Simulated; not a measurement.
Fe5SiB2, space group I4/mcm: site moment.

Method: PBEsol; plane-wave spin-polarised DFT, collinear, default PAW files, self-consistent single point. Run with cutoff 420 eV, 12×12×12 k-mesh, Fermi-Dirac occupations, smearing width 0.05 eV, search for lower states off, initial order ferro ++++++++++, supercell matrix ([1, 0, 0], [0, 1, 0], [0, 0, 1]), start orbitals atoms, PAW set soft 2, starting moments on Fe, summing to 28 μB. The run is spin-polarised, with a total moment of 17.01 μB a cell. Functional: PBEsol. The state is ferromagnetic and need not be the lowest. The cell is a computed entry of a database, at its computed volume; whether it is the phase that this substance takes at low temperature was not checked, so the results belong to this structure alone. The program's own search for lower states was off in the run that this rests on.

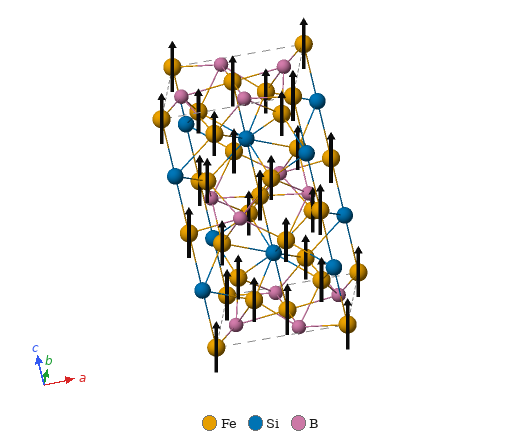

Site moment as arrows, the longest 2.00 μB. Up and down stand for the sign. Arrows give size and sign along the axis of quantisation, drawn up and down the page. Some periodic images of atoms are drawn too.

Question: What does this show?

The site moments add up to 16.78 μB, near the cell's 17.01 μB; the rest lies between the atoms. Symmetry leaves 4 kinds of site among the 16 atoms, and equivalent atoms carry values of equal size. Of the site moment by atom, the largest in size is 2.00 μB, on Fe9.

Site moment by atom:

```tsv
atom	site moment (μB)
Fe1	1.66
Fe2	1.66
Fe3	1.66
Fe4	1.66
Fe5	1.66
Fe6	1.66
Fe7	1.66
Fe8	1.66
Fe9	2.00
Fe10	2.00
Si11	-0.08
Si12	-0.08
B13	-0.08
B14	-0.08
B15	-0.08
B16	-0.08
```

Measured cost: 12 s on 1 × NVIDIA GB200 (shared by up to 2 runs) with 32 threads of Arm Neoverse V2, shared host (SCF, PBEsol, spin-polarised, Fe5SiB2, 16 atoms, k-mesh 12×12×12, cutoff 420 eV).

[Logs and program files are shortened in this print: banners, set-up blocks, solver, clock and traceback lines can be left out without a mark of their own.]

[Logs are printed without paths, hosts, clocks, repeated set-up lines and the standing remarks that a program may print on its own settings, such as how far it seeks lower states.]

[Hosts, paths, dates, database ids (printed as entryN), source tags and the programs' standing remarks are cut or masked in the printed files.]

[Where a cell is said to come from a database of computed structures, the database is the Materials Project.]
